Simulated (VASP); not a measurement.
# TaAgO3: the band gap up a ladder of functionals, part 5 of 5

Wanted: bands and gap of TaAgO3 from one functional after another. The start is a cell from a database of measured crystal structures.

VASP 6.6.1, plane waves and PAW; the level of theory is named at each step.

So far, least gap on mesh and path (eV): step 2 (bands, level LDA, k 3×3×3) 1.90; step 6 (bands, level AM05, k 3×3×3) 1.96; step 7 (bands, level SCAN, k 3×3×3) 2.32; step 9 (bands, level HSE06, k 3×3×3) 3.46; step 10 (bands, level PBEsol + SOC) 1.88.

### Step 11. Bands with TB-mBJ + SOC

This step: TB-mBJ, spin-orbit coupling; plane waves and PAW (Ta_pv, Ag, O) (VASP 6.6.1).

File INCAR:

```
SYSTEM = TaAgO3
PREC = Accurate
ENCUT = 520
EDIFF = 1E-06
NELM = 150
ISMEAR = 0
SIGMA = 0.02
LREAL = .FALSE.
ALGO = Normal
METAGGA = MBJ
LASPH = .TRUE.
LNONCOLLINEAR = .TRUE.
MAGMOM = 0 0 0 0 0 0 0 0 0 0 0 0 0 0 0 0 0 0 0 0 0 0 0 0 0 0 0 0 0 0
NBANDS = 100
GGA_COMPAT = .FALSE.
LSORBIT = .TRUE.
LMAXMIX = 4
LORBIT = 11
LWAVE = .FALSE.
LCHARG = .FALSE.
KPAR = 8
```

File POSCAR:

```
TaAgO3
1.0
    2.7640500000      1.5958250116      4.5719666667
   -2.7640500000      1.5958250116      4.5719666667
    0.0000000000     -3.1916500231      4.5719666667
Ta Ag O
2 2 6
Direct
    0.0000000000      0.0000000000      0.0000000000
    0.5000000000      0.5000000000      0.5000000000
    0.2492000000      0.2492000000      0.2492000000
    0.7492000000      0.7492000000      0.7492000000
    0.8108000000      0.7009000000      0.2413000000
    0.2413000000      0.8108000000      0.7009000000
    0.7009000000      0.2413000000      0.8108000000
    0.7413000000      0.2009000000      0.3108000000
    0.2009000000      0.3108000000      0.7413000000
    0.3108000000      0.7413000000      0.2009000000
```

File KPOINTS:

```
Automatic mesh
0
Gamma
4 4 4
0 0 0
```

File KPOINTS_OPT:

```
Line mode
12
Line-mode
Reciprocal
  0.00000000   0.00000000   0.00000000 GAMMA
  0.50000000   0.00000000   0.00000000 L

  0.50000000   0.00000000   0.00000000 L
  0.50000000   0.24788857  -0.24788857 B1

  0.75211143   0.50000000   0.24788857 B
  0.50000000   0.50000000   0.50000000 Z

  0.50000000   0.50000000   0.50000000 Z
  0.00000000   0.00000000   0.00000000 GAMMA

  0.00000000   0.00000000   0.00000000 GAMMA
  0.37394429   0.00000000  -0.37394429 X

  0.62605571   0.37394429   0.00000000 Q
  0.50000000   0.50000000   0.00000000 F

  0.50000000   0.50000000   0.00000000 F
  0.62605571   0.62605571   0.24788857 P1

  0.62605571   0.62605571   0.24788857 P1
  0.50000000   0.50000000   0.50000000 Z

  0.50000000   0.00000000   0.00000000 L
  0.75211143   0.37394429   0.37394429 P
```

Potentials, in the order of the species: Ta_pv, Ag and O (PBE family, release 64).

Run with:

```bash
$ mpirun -np 8 vasp_ncl
```

What it wrote:

```text
[banner, memory and clock lines left out]
running    8 mpi-ranks, on    1 nodes
[...]
[... a notice as in an earlier step ...]

 [... a notice as in an earlier step ...]

 LDA part: xc-table for (None), standard interpolation
 POSCAR, INCAR and KPOINTS ok, starting setup
[...]
entering main loop
       N       E                     dE             d eps       ncg     rms          rms(c)
DAV:   1     0.295825124891E+04    0.29583E+04   -0.42865E+04  4000   0.163E+03
DAV:   2     0.218471931217E+04   -0.77353E+03   -0.73163E+03  4364   0.447E+02
DAV:   3     0.211178236320E+04   -0.72937E+02   -0.71705E+02  4592   0.138E+02
DAV:   4     0.211014292195E+04   -0.16394E+01   -0.16291E+01  4544   0.215E+01
[...]
DAV:  30     0.213297758925E+04   -0.10641E-02   -0.23038E-07  2188   0.337E-03    0.515E-03
DAV:  31     0.213297771921E+04    0.12996E-03   -0.89165E-08  2132   0.195E-03    0.568E-03
DAV:  32     0.213297772016E+04    0.94278E-06   -0.25997E-08  2132   0.133E-03
   1 F= 0.21329777E+04 E0= 0.21329777E+04  d E =-.857817E-26  mag=    -0.0000    -0.0000    -0.0000
 Start KPOINTS_OPT (optional k-point list driver)
k-point batch [1-20\108]
       N       E                     dE             ncg
DAV:   1     0.935135143227E+04   -0.12875E+05     4000
DAV:   2    -0.606449861075E+04   -0.15416E+05     4408
DAV:   3    -0.725813549356E+04   -0.11936E+04     4524
DAV:   4    -0.728623180018E+04   -0.28096E+02     4492
DAV:   5    -0.728723465424E+04   -0.10029E+01     5716
DAV:   6    -0.728724682957E+04   -0.12175E-01     4616
DAV:   7    -0.728724739945E+04   -0.56988E-03     5964
DAV:   8    -0.728724741067E+04   -0.11220E-04     4008
DAV:   9    -0.728724741129E+04   -0.61961E-06     3028
[...]
k-point batch [101-108\108]
       N       E                     dE             ncg
DAV:   1     0.240487455524E+05   -0.11422E+05     1600
DAV:   2     0.178604776040E+05   -0.61883E+04     1760
DAV:   3     0.173766463737E+05   -0.48383E+03     1816
DAV:   4     0.173648624260E+05   -0.11784E+02     1824
DAV:   5     0.173644251956E+05   -0.43723E+00     2296
DAV:   6     0.173644212246E+05   -0.39710E-02     1852
DAV:   7     0.173644210149E+05   -0.20962E-03     2432
DAV:   8     0.173644210123E+05   -0.26363E-05     1556
DAV:   9     0.173644210122E+05   -0.12205E-06     1232
```

Run time: 11 min. Hardware: 8 MPI ranks of Intel Xeon 6975P-C (Granite Rapids), shared host; peak memory 7.8 GiB.

OUTCAR, selected parts (step 11):

```text
  Total     -141.8780146   -141.8780146   -141.6618420      0.0000000     -0.0000000      0.0000000
  in kB    -1878.6255155  -1878.6255155  -1875.7631451      0.0000000     -0.0000000      0.0000000
  external PRESSURE =   -1877.6713921 kB  Pullay stress =       0.0000000 kB

 POSITION                                       TOTAL-FORCE (eV/Angst)
 -----------------------------------------------------------------------------------
      0.00000      0.00000      0.00000         0.000000      0.000000      1.530313
      0.00000      0.00000      6.85795         0.000000      0.000000      1.530313
      0.00000      0.00000      3.41800         0.000000     -0.000000     -0.027207
      0.00000      0.00000     10.27595         0.000000     -0.000000     -0.027207
      0.30377      1.64226      8.01466        -0.138173     -1.198651     -0.501035
     -1.57413     -0.55806      8.01466         1.107148      0.479664     -0.501035
      1.27036     -1.08420      8.01466        -0.968976      0.718987     -0.501035
      1.49369      0.51162      5.72867         0.968976      0.718987     -0.501035
     -0.30377     -1.54939      5.72867         0.138173     -1.198651     -0.501035
     -1.18992      1.03777      5.72867        -1.107148      0.479664     -0.501035
 -----------------------------------------------------------------------------------
    total drift:                                0.000000      0.000000      1.209274

  FREE ENERGIE OF THE ION-ELECTRON SYSTEM (eV)
  ---------------------------------------------------
  free  energy   TOTEN  =      2132.9777201569 eV

  energy  without entropy=     2132.9777201569  energy(sigma->0) =     2132.97772016

 magnetization (x)
# of ion       s       p       d       tot
------------------------------------------
    1        0.000   0.000   0.000   0.000
    2        0.000   0.000   0.000   0.000
    3        0.000   0.000   0.000   0.000
    4        0.000   0.000   0.000   0.000
    5       -0.000  -0.000   0.000  -0.000
    6       -0.000  -0.000   0.000  -0.000
    7        0.000   0.000   0.000   0.000
    8        0.000   0.000   0.000   0.000
    9       -0.000  -0.000   0.000  -0.000
   10       -0.000  -0.000   0.000  -0.000
--------------------------------------------------
tot         -0.000  -0.000   0.000   0.000

 magnetization (y)
# of ion       s       p       d       tot
------------------------------------------
    1        0.000   0.000   0.000   0.000
    2       -0.000  -0.000  -0.000  -0.000
    3       -0.000  -0.000   0.000   0.000
    4        0.000   0.000  -0.000  -0.000
    5        0.000   0.000   0.000   0.000
    6       -0.000  -0.000   0.000  -0.000
    7       -0.000  -0.000   0.000  -0.000
    8        0.000   0.000   0.000   0.000
    9       -0.000  -0.000   0.000  -0.000
   10        0.000   0.000   0.000   0.000
--------------------------------------------------
tot          0.000   0.000  -0.000   0.000

 magnetization (z)
# of ion       s       p       d       tot
------------------------------------------
    1        0.000   0.000   0.000   0.000
    2       -0.000  -0.000  -0.000  -0.000
    3       -0.000  -0.000   0.000   0.000
    4        0.000   0.000  -0.000  -0.000
    5       -0.000  -0.000   0.000  -0.000
    6       -0.000  -0.000   0.000  -0.000
    7       -0.000  -0.000   0.000  -0.000
    8        0.000   0.000   0.000   0.000
    9        0.000   0.000   0.000   0.000
   10        0.000   0.000   0.000   0.000
--------------------------------------------------
tot          0.000   0.000   0.000   0.000

[... 2 parts as in an earlier step ...]

[... 1 further part left out ...]
[key lines of the parts left out:]
E-fermi :   5.6990
```

The electronic bands at the labelled points (eV, zero at the valence-band top; v1 is the highest filled band, c1 the lowest empty one):

```csv
point,v4,v3,v2,v1,c1,c2,c3,c4
Γ,-0.51,-0.51,-0.36,-0.36,2.41,2.41,2.43,2.43
L,-0.07,-0.07,-0.06,-0.06,4.05,4.05,4.07,4.07
B1,-0.14,-0.14,-0.12,-0.12,3.49,3.49,3.58,3.58
jump to B,-0.14,-0.14,-0.12,-0.12,3.49,3.49,3.58,3.58
Z,-0.24,-0.24,-0.24,-0.24,4.06,4.06,4.06,4.06
Γ,-0.51,-0.51,-0.36,-0.36,2.41,2.41,2.43,2.43
X,-0.18,-0.17,-0.09,-0.05,3.05,3.05,4.11,4.11
jump to Q,-0.18,-0.17,-0.09,-0.05,3.05,3.05,4.11,4.11
F,-0.12,-0.12,0.00,0.00,2.41,2.41,4.21,4.21
P1,-0.18,-0.17,-0.06,-0.06,3.05,3.05,4.12,4.14
Z,-0.24,-0.24,-0.24,-0.24,4.06,4.06,4.06,4.06
jump to L,-0.07,-0.07,-0.06,-0.06,4.05,4.05,4.07,4.07
P,-0.18,-0.17,-0.06,-0.06,3.05,3.05,4.12,4.14
```

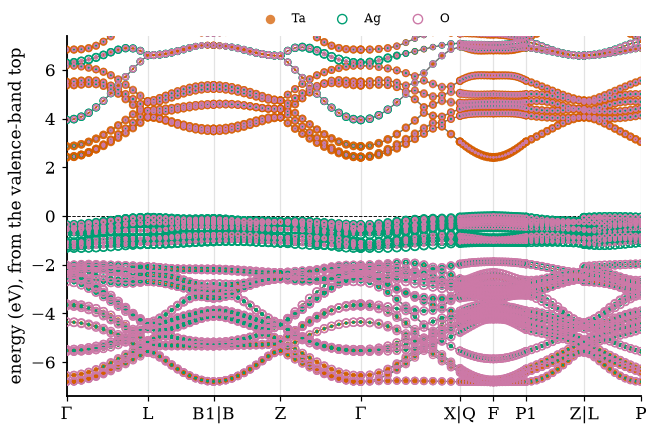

Electronic bands along the path; dots are coloured as in the legend, and their area grows with the weight.

The gap is 2.41 eV, indirect. The direct gap lies only 0.003 eV higher. Against TB-mBJ that is -0.16 eV, on another mesh; this run took 9.2 times the core time.

### Step 12. The ladder as a table

This step: ladder of functionals on one cell; plane waves and PAW (VASP 6.6.1).

No new run; the numbers come from the runs before.

A gap of 0 means none; cost is the wall time of each run, as given at its step, times its ranks, without the set-up around it. Results by level, by row:

```csv
level,gap (eV),least direct gap (eV),pressure (GPa),cost (core minutes)
LDA,1.899,1.992,-4.03,5.47
PBEsol,1.948,2.04,0.78,5.2
r2SCAN,2.371,2.454,2.61,18
TB-mBJ,2.568,2.601,-,9.2
AM05,1.957,2.048,1.06,5.73
SCAN,2.318,2.402,0.33,23.7
HSE06,3.459,3.56,-,319
PBEsol + SOC,1.878,1.897,0.95,52.8
TB-mBJ + SOC,2.406,2.409,-,84.3
```

### Step 13. What came out

```yaml
gap_lda: 1.90 eV
gap_pbesol: 1.95 eV
gap_r2scan: 2.37 eV
gap_tb_mbj: 2.57 eV
gap_am05: 1.96 eV
gap_scan: 2.32 eV
gap_hse06: 3.46 eV
gap_pbesol_soc: 1.88 eV
gap_tb_mbj_soc: 2.41 eV
```

**Reading.** For TaAgO3, without spin-orbit coupling, the functional decides between a gap of 1.90 eV (LDA) and 3.46 eV (HSE06), while across these levels the cost spans a factor of 61. HSE06 moves the gap by +1.51 eV from PBEsol, at about 61 times the core time, though on fewer points of the path. Spin-orbit coupling changes the PBEsol gap by -0.07 eV (the two runs use different meshes). Adding the spin-orbit shift of PBEsol (-0.07 eV) to levels run without it gives estimates of 3.39 eV for HSE06; the shift need not carry over unchanged. TB-mBJ lands -0.89 eV from HSE06 at 2.9 % of its cost. All levels use one geometry, and one mesh but for spin-orbit runs, kept coarse to afford the hybrids, so no gap here is fully converged. Costs come from a shared host, and the hybrids use PRECFOCK = Fast. These are single-particle gaps of a static lattice, without excitons or temperature.

[Lines on the potential files, build, host, timing and source positions are cut from VASP's logs without a mark.]

[Logs are printed without paths, hosts, clocks, repeated set-up lines and the standing remarks that a program may print on its own settings, such as how far it seeks lower states.]

[Hosts, paths, dates, database ids (printed as entryN), source tags and the programs' standing remarks are cut or masked in the printed files.]

[A measured line is paired with the nearest computed mode of its activity, which favours agreement.]

[In band tables of VASP the shares of atoms and orbitals are scaled to a sum of 1 inside the atoms' spheres.]
